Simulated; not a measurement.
# MoSe2 (P6_3/mmc): from the cell to its phonons

How does MoSe2 (P6_3/mmc) vibrate, and is this structure a minimum?

Main program and level: unnamed code; DFT PBE, scalar-relativistic, plane waves, PAW; PAW set soft_1.

Experimental background.

“Emergence of superconductivity in (NH3)yMxMoSe2 (M: Li, Na and K)” (2016, pmc:4941414) reports for MoSe2, 2H hexagonal, by single-crystal XRD (crystal separated from a vapour-transport-grown agglomeration): lattice constant a (a of pristine MoSe2) 3.289 ± 0.007 Å [piece separated from a vapour-transport agglomeration; fairly large uncertainty]; lattice constant c (c of pristine MoSe2) 12.96 ± 0.03 Å [piece separated from a vapour-transport agglomeration; fairly large uncertainty].

For MoSe2, 2H (commercial single crystal, 300 K), “Raman Scattering with infrared excitation resonant with MoSe2 indirect band gap” (2022, arxiv:2208.02505) gives, by FTIR transmission, Tauc procedure: band gap (indirect gap from Tauc analysis of absorbance) 1.16 ± 0.02 eV [Tauc extrapolation of absorbance; indirect phonon-assisted edge, differs from the PL …].

For MoSe2, 2H (bulk MoSe2 reference, 300 K), “Molecular beam epitaxial growth of MoSe2 on graphite, CaF2 and graphene” (2014, arxiv:1412.5728) gives, by Raman, 488 nm: Raman mode (E2g(1)) 286.1 cm⁻¹ [weak line in bulk; relatively high laser power, local heating possible].

Most raw output is cut from this account.

The database entry behind the starting cell has ideal inner coordinates that were not refined, so it need not match the best structure at ambient conditions.

**1. The starting structure**

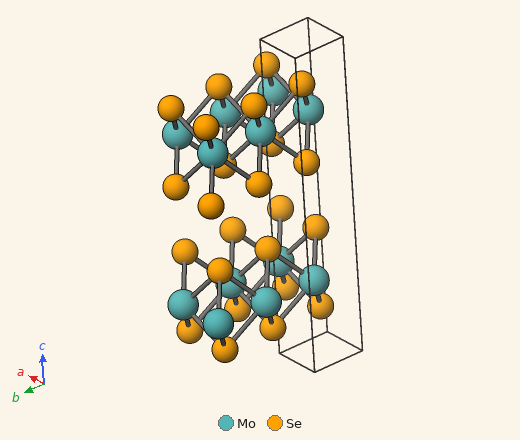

The starting structure, seen from a free direction (molybdenum teal, selenium orange). 2×3×1 cells are drawn.

**2. Rough relaxation**

The start is far from rest, so a relaxation with loose tolerances brings it close first.

Input file input.yaml:

```yaml
crystal:
  lattice:
    - [3.288, 0.0, 0.0]
    - [-1.644, 2.8474915276, 0.0]
    - [0.0, 0.0, 12.9]
  atoms:
    - { symbol: Mo, position: [0.3333333333, 0.6666666667, 0.25] }
    - { symbol: Mo, position: [0.6666666667, 0.3333333333, 0.75] }
    - { symbol: Se, position: [0.3333333333, 0.6666666667, 0.625] }
    - { symbol: Se, position: [0.6666666667, 0.3333333333, 0.125] }
    - { symbol: Se, position: [0.3333333333, 0.6666666667, 0.875] }
    - { symbol: Se, position: [0.6666666667, 0.3333333333, 0.375] }
kpoints:
  mp_grid: { grid: [9, 9, 2] }
hamiltonian:
  xc: pbe
  pseudopotentials: { kind: paw, paw: { folder: soft_1 } }
scf:
  occupations: { method: gaussian, width: 0.1 }
output:
  forces: true
  stress: true
  eigenvalues: true
relax:
  adjacent_minimum: "off"
  f_tol: 0.05
  max_steps: 80
  cell: { stress_tol: 0.5 }
```

Launch:

```
> dft run input.yaml --threads 4 --pin off --max-ram 15360MiB --backend cpu --events-out ev --progress --plain --runs-dir out
```

Wall time 16 s (4 threads of Arm Neoverse V2, shared host); peak memory 0.57 GiB.

Relaxation path:

```csv
step,energy less that of the first step (eV),largest force component (eV/Å),pressure (GPa),volume (Å³)
1,0.0000,1.1002,8.02,120.78
2,-0.1390,0.7566,-3.30,129.81
3,-0.2046,0.1582,-0.72,136.42
4,-0.2333,0.0373,0.41,133.67
5,-0.2354,0.0260,0.26,134.88
6,-0.2376,0.0136,0.08,137.73
7,-0.2424,0.0121,0.12,137.73
```

The log counts 1 steps on a newly chosen plane-wave basis, not all of them marked here; energy and pressure can jump at such steps.

Forces are held to the 24 operations that the run works with; a distortion that breaks them can't arise in this run.

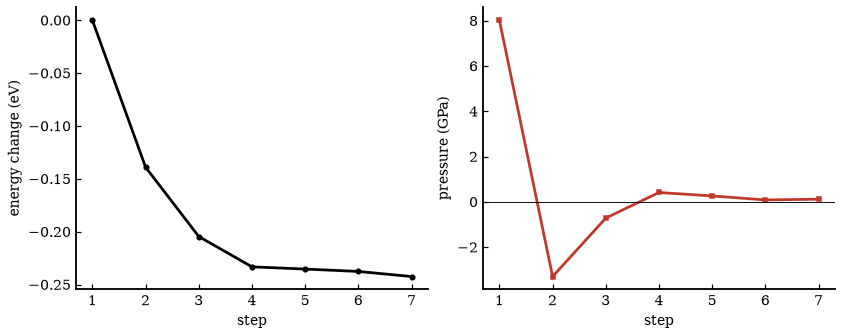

Energy and pressure along the relaxation.

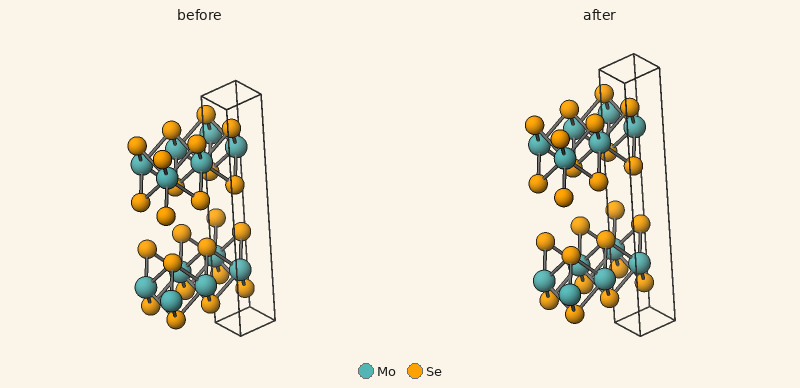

Before and after, at one scale.

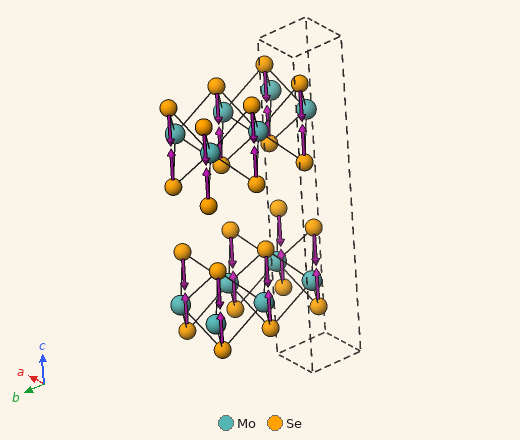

Displacements in the relaxation, exaggerated, measured against the changing cell; the longest in the cell stands for 0.13 Å. 2×3×1 cells are drawn.

```csv
"conventional cell, symmetrised",before,after,change
a (Å),3.288,3.321,+1.0 %
b (Å),3.288,3.321,+1.0 %
c (Å),12.900,14.419,+11.8 %
volume (Å³/atom),20.13,22.96,+14.0 %
```

The atoms that moved most (Å, as changes of fractional coordinates times the final cell):

```csv
atom,dx,dy,dz,length
Se5,0.000,0.000,-0.135,0.135
Se6,0.000,0.000,-0.135,0.135
Se4,0.000,0.000,0.135,0.135
Se3,0.000,0.000,0.135,0.135
```

The relaxed structure:

```cif
data_structure
_symmetry_space_group_name_H-M 'P 1'
_symmetry_Int_Tables_number 1
_cell_length_a 3.3211
_cell_length_b 3.3211
_cell_length_c 14.4191
_cell_angle_alpha 90.000
_cell_angle_beta 90.000
_cell_angle_gamma 120.000
_cell_volume 137.73
loop_
_atom_site_label
_atom_site_type_symbol
_atom_site_fract_x
_atom_site_fract_y
_atom_site_fract_z
_atom_site_occupancy
Mo1 Mo 0.33333 0.66667 0.25000 1
Mo2 Mo 0.66667 0.33333 0.75000 1
Se3 Se 0.33333 0.66667 0.63436 1
Se4 Se 0.66667 0.33333 0.13436 1
Se5 Se 0.33333 0.66667 0.86564 1
Se6 Se 0.66667 0.33333 0.36564 1
```

This step gave:

* pressure: 0.1171 GPa
* gap on the k-mesh: 1.356 eV
* volume per atom: 22.96 Å³
* direct gap on mesh: 1.414 eV

In this step the volume went from 20.13 to 22.96 Å³/atom.

**3. Relaxation**

Harmonic phonons are second derivatives at a point where the forces vanish, and they are wanted at zero stress, so atoms and cell are relaxed first.

Input file input.yaml:

```yaml
crystal:
  lattice:
    - [3.321110035, 0.0, 0.0]
    - [-1.6605550175, 2.876165659, 0.0]
    - [0.0, 0.0, 14.419101355]
  atoms:
    - { symbol: Mo, position: [0.3333333333, 0.6666666667, 0.25] }
    - { symbol: Mo, position: [0.6666666667, 0.3333333333, 0.75] }
    - { symbol: Se, position: [0.3333333333, 0.6666666667, 0.63435719] }
    - { symbol: Se, position: [0.6666666667, 0.3333333333, 0.13435719] }
    - { symbol: Se, position: [0.3333333333, 0.6666666667, 0.86564281] }
    - { symbol: Se, position: [0.6666666667, 0.3333333333, 0.36564281] }
kpoints:
  mp_grid: { grid: [9, 9, 2] }
hamiltonian:
  xc: pbe
  pseudopotentials: { kind: paw, paw: { folder: soft_1 } }
scf:
  occupations: { method: gaussian, width: 0.02 }
output:
  forces: true
  stress: true
  eigenvalues: true
  write_density: true
  write_potential: true
  elf: true
  volumetric_format: npy
relax:
  adjacent_minimum: "off"
  f_tol: 0.005
  max_steps: 80
  cell: { stress_tol: 0.05 }
```

It took 15 s on 4 threads; peak memory 0.58 GiB.

Step by step:

```csv
step,energy less that of the first step (eV),largest force component (eV/Å),pressure (GPa),volume (Å³)
1,0.0000,0.0121,0.12,137.73
2,-0.0005,0.0153,-0.01,138.40
3,-0.0014,0.0074,-0.17,141.39
4,-0.0018,0.0036,0.11,143.71
5,-0.0018,0.0044,0.03,143.81
6,-0.0027,0.0040,0.03,143.81
```

The log counts 1 steps on a newly chosen plane-wave basis, not all of them marked here; energy and pressure can jump at such steps.

The run keeps the 24 symmetry operations that it works with, so distortions that break them were not tested.

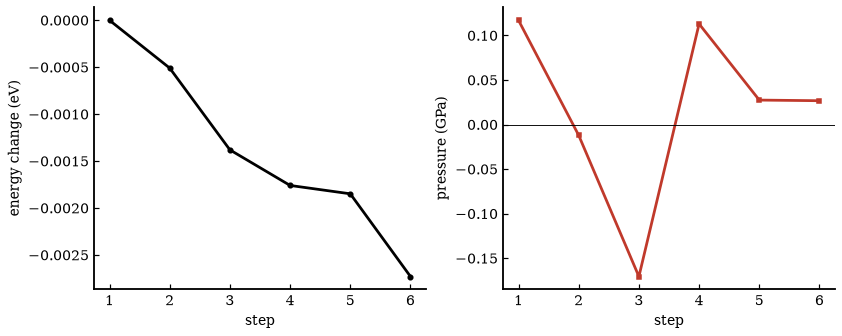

Energy and pressure along the relaxation.

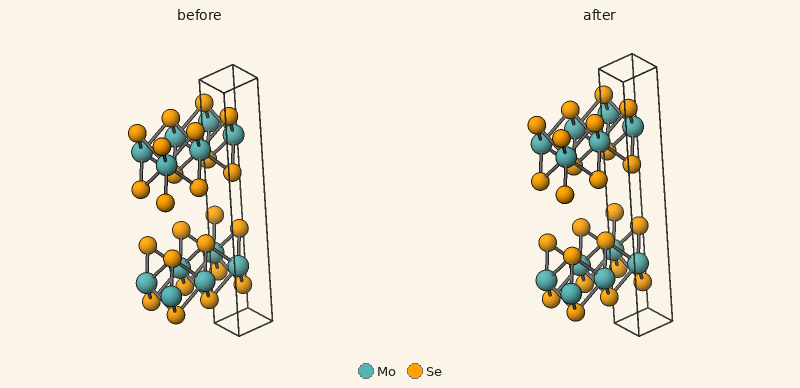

Before and after, at one scale.

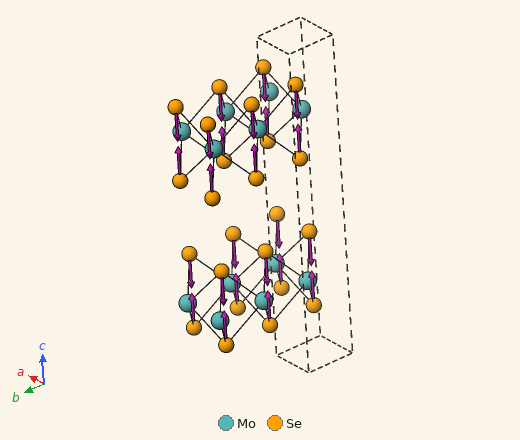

Displacements in the relaxation, exaggerated, measured against the changing cell; the longest in the cell stands for 0.07 Å. 2×3×1 cells are drawn.

```csv
"conventional cell, symmetrised",before,after,change
a (Å),3.321,3.320,-0.0 %
b (Å),3.321,3.320,-0.0 %
c (Å),14.419,15.063,+4.5 %
volume (Å³/atom),22.96,23.97,+4.4 %
```

The atoms that moved most (Å, as changes of fractional coordinates times the final cell):

```csv
atom,dx,dy,dz,length
Se3,0.000,0.000,0.073,0.073
Se6,0.000,0.000,-0.073,0.073
Se4,0.000,0.000,0.073,0.073
Se5,0.000,0.000,-0.073,0.073
```

Numbers from this step:

```yaml
pressure: 0.02682 GPa
gap_on_the_k_mesh: 1.428 eV
volume_per_atom: 23.97 Å³
direct_gap_on_mesh: 1.428 eV
```

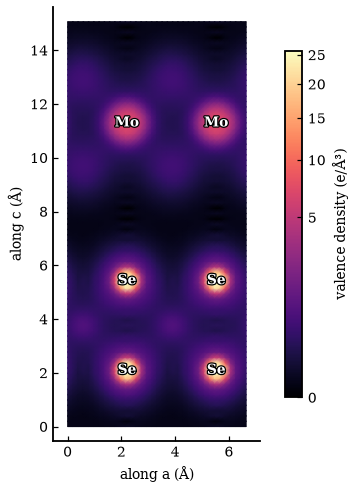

Valence density in the ac plane at fractional y = 0.333, with atoms of Mo and Se within 0.2 Å of it. It is the smooth field of the valence electrons, not physical close to the nuclei. The colour scale is stretched toward low values.

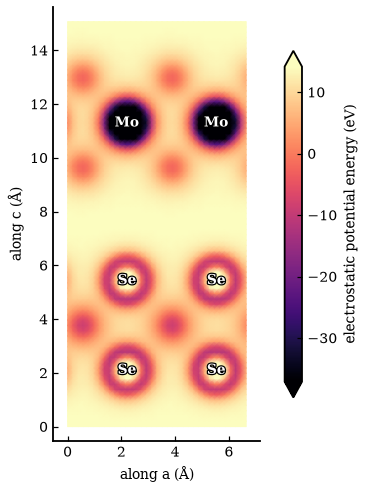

Electrostatic potential energy in the ac plane at fractional y = 0.333, with atoms of Mo and Se within 0.2 Å of it. With pseudopotentials it is smooth inside the atoms' cores, unlike the true potential.

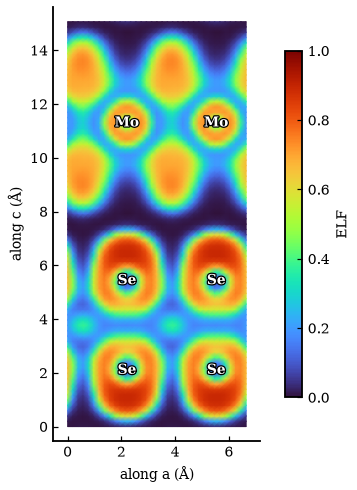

ELF in the ac plane at fractional y = 0.333, with atoms of Mo and Se within 0.2 Å of it. It is the smooth field of the valence electrons, not physical close to the nuclei.

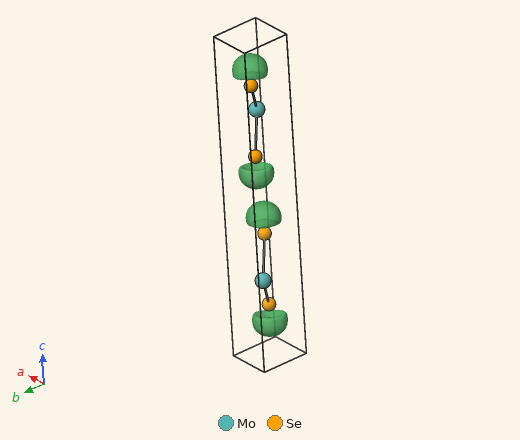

Surface of ELF = 0.81.

In this step the volume went from 22.96 to 23.97 Å³/atom.

**4. Tight relaxation**

Phonons need a cell at rest on their own settings, so the relaxation is repeated with tight tolerances on forces and stress, using the mesh and the filling of the phonon run that follows.

Input file input.yaml:

```yaml
crystal:
  lattice:
    - [3.3202878138, 0.0, 0.0]
    - [-1.6601439069, 2.8754535947, 0.0]
    - [0.0, 0.0, 15.0629393573]
  atoms:
    - { symbol: Mo, position: [0.3333333333, 0.6666666667, 0.25] }
    - { symbol: Mo, position: [0.6666666667, 0.3333333333, 0.75] }
    - { symbol: Se, position: [0.3333333333, 0.6666666667, 0.6392281415] }
    - { symbol: Se, position: [0.6666666667, 0.3333333333, 0.1392281415] }
    - { symbol: Se, position: [0.3333333333, 0.6666666667, 0.8607718585] }
    - { symbol: Se, position: [0.6666666667, 0.3333333333, 0.3607718585] }
kpoints:
  mp_grid: { grid: [9, 9, 2] }
hamiltonian:
  xc: pbe
  pseudopotentials: { kind: paw, paw: { folder: soft_1 } }
scf:
  occupations: { method: fixed }
output:
  forces: true
  stress: true
  eigenvalues: true
relax:
  adjacent_minimum: "off"
  f_tol: 0.001
  max_steps: 60
  cell: { stress_tol: 0.01 }
```

Elapsed: 17 s, on 4 threads; peak memory 0.59 GiB; 67 s of CPU time.

Step by step:

```csv
step,energy less that of the first step (eV),largest force component (eV/Å),pressure (GPa),volume (Å³)
1,0.0000,0.0040,0.03,143.81
2,0.0000,0.0042,-0.02,143.87
3,0.0000,0.0003,0.00,143.90
4,0.0000,0.0010,0.01,143.94
5,0.0000,0.0002,0.00,144.08
6,0.0001,0.0004,0.00,144.43
7,0.0000,0.0004,0.00,144.43
```

The log counts 1 steps on a newly chosen plane-wave basis, not all of them marked here; energy and pressure can jump at such steps.

Forces are held to the 24 operations that the run works with; a distortion that breaks them can't arise in this run.

```csv
"conventional cell, symmetrised",before,after,change
a (Å),3.320,3.320,+0.0 %
b (Å),3.320,3.320,+0.0 %
c (Å),15.063,15.126,+0.4 %
volume (Å³/atom),23.97,24.07,+0.4 %
```

The relaxed structure:

```xyz
6
Lattice="3.3204 0.0000 0.0000 -1.6602 2.8756 0.0000 0.0000 0.0000 15.1264" Properties=species:S:1:pos:R:3 pbc="T T T"
Mo    0.0000    1.9171    3.7816
Mo    1.6602    0.9585   11.3448
Se    0.0000    1.9171    9.6761
Se    1.6602    0.9585    2.1129
Se    0.0000    1.9171   13.0135
Se    1.6602    0.9585    5.4503
```

This step gave:

* pressure: 0.001254 GPa
* gap on the k-mesh: 1.429 eV
* volume per atom: 24.07 Å³
* direct gap on mesh: 1.429 eV

The largest force component left is 0.39 meV/Å and the pressure is 0.001 GPa, within the tolerances set. The cell now holds 24.07 Å³/atom.

**5. Linear response at the zone centre**

The zone centre is the only wavevector solved here; it holds the modes that light can see, as far as symmetry allows. No field response is asked.

input.yaml, the sections that differ from step 4:

```yaml
crystal:
  lattice:
    - [3.3204468077, 0.0, 0.0]
    - [-1.6602234039, 2.8755912874, 0.0]
    - [0.0, 0.0, 15.1263962717]
  atoms:
    - { symbol: Mo, position: [0.3333333333, 0.6666666667, 0.25] }
    - { symbol: Mo, position: [0.6666666667, 0.3333333333, 0.75] }
    - { symbol: Se, position: [0.3333333333, 0.6666666667, 0.6396807637] }
    - { symbol: Se, position: [0.6666666667, 0.3333333333, 0.1396807637] }
    - { symbol: Se, position: [0.3333333333, 0.6666666667, 0.8603192363] }
    - { symbol: Se, position: [0.6666666667, 0.3333333333, 0.3603192363] }
output:
  eigenvalues: true
phonons:
  method: dfpt
# kpoints, hamiltonian, scf: as in step 4
# relax: removed
```

Elapsed: 50 s, on 4 threads; peak memory 1.5 GiB; 3.2 min of CPU time.

Numbers from this step:

| Item | Value |
| --- | --- |
| sum-rule residual before enforcement | 4.27e-5 eV/Å² |
| point group | 6/mmm |
| highest optical mode at the zone centre (no LO-TO term) | 343.2 cm⁻¹ |
| lowest optical zone-centre mode | 5.08 cm⁻¹ |

Without the LO-TO term. Patterns of degenerate modes are one choice out of their space. Modes at Γ, with each element's share of the kinetic energy:

```csv
mode,frequency (cm⁻¹),symmetry,Mo %,Se %
1,0.0,acoustic,38,62
2,0.0,acoustic,38,62
3,0.0,acoustic,38,62
4,5.1,E2g,38,62
5,5.1,E2g,38,62
6,7.6,B1g,38,62
7,162.2,not assigned,0,100
8,162.2,not assigned,0,100
9,162.2,not assigned,0,100
10,162.2,not assigned,0,100
11,234.8,not assigned,0,100
12,234.8,not assigned,0,100
13,277.0,E1u,62,38
14,277.0,E1u,62,38
15,277.1,E2g,62,38
16,277.1,E2g,62,38
17,342.4,A2u,62,38
18,343.2,B1g,62,38
```

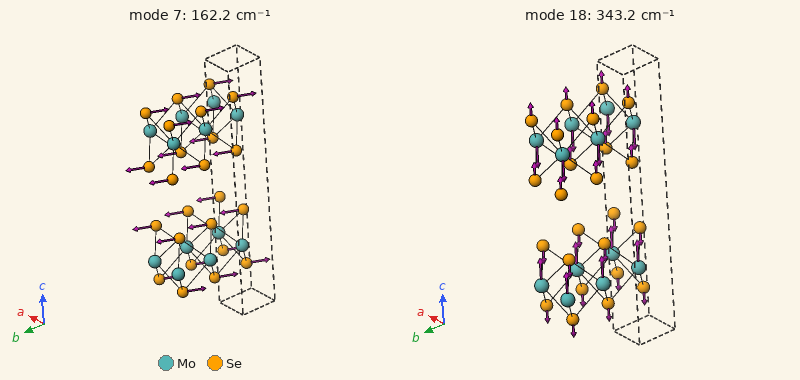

Displacement patterns of modes 7 and 18 at Γ; arrows are exaggerated. 2×3×1 cells are drawn.

Before it was imposed, the acoustic sum rule was missed by 4.3e-5 eV/Å². Small misses are needed for a sound result but don't prove that mesh and cutoff are converged. The lowest optical mode is real, 5.1 cm⁻¹.

**6. Results**

```
space group after relaxation (within 0.01 Å)            : P6_3/mmc
volume per atom                                         : 24.1 Å³
gap on the k-mesh                                       : 1.43 eV
highest optical mode at the zone centre (no LO-TO term) : 343 cm⁻¹
lowest optical zone-centre mode                         : 5.1 cm⁻¹
imaginary modes at Γ (the only wavevector solved)       : none
```

The structure is stable against zone-centre distortions, since no mode there is imaginary; other wavevectors were not solved, so zone-boundary instabilities are untested. Without the field, the optical modes at Γ span 5 to 343 cm⁻¹. No dispersion was computed. An optical mode within 15 cm⁻¹ of zero is at the mercy of small errors in the force constants, and even its sign is uncertain. These are harmonic frequencies at zero temperature: anharmonic shifts, linewidths and thermal expansion are left out.

Computed beside measured:

| quantity | measured | PBE, PAW; PAW set soft_1 |
| --- | --- | --- |
| lattice constant a (Å) | 3.289 | 3.320 (+1.0 %) |
| lattice constant c (Å) | 12.96 | 15.126 (+16.7 %) |
| band gap (least gap) (eV) | 1.16 | 1.43 (+0.27 eV) |
| Raman mode, E2g(1) (cm⁻¹) | 286.1 | 277 (-3.2 %) |

Measured values from pmc:4941414 (2016), arxiv:2208.02505 (2022) and arxiv:1412.5728 (2014).

**Verdict.** The lattice constant a is off by +1.0 %: fair agreement. The lattice constant c is off by +16.7 %: a clear miss. The band gap is off by +0.27 eV: fair agreement. An optical gap can lie under the band gap by the exciton's binding. Zero-point and thermal motion shift the measured gap. The Raman mode is off by -3.2 %: fair agreement. The grades are ours: good and fair within 0.7 and 1.5 % for the lattice constant a, 0.8 and 2 % for the lattice constant c and 3 and 7 % for the Raman mode. 1 further measured lines are left out: they lack a usable label, or no computed mode of their label or degeneracy could be paired (by label, or within 15 % without labels). Zero-point motion and thermal expansion (measured at up to 300 K) are not in the computed lattice constants and Raman mode. As a rule both would widen the computed cell, so the excess over experiment is if anything larger than shown.

[Logs are printed without paths, hosts, clocks, repeated set-up lines and the standing remarks that a program may print on its own settings, such as how far it seeks lower states.]

[Hosts, paths, dates, database ids (printed as entryN), source tags and the programs' standing remarks are cut or masked in the printed files.]
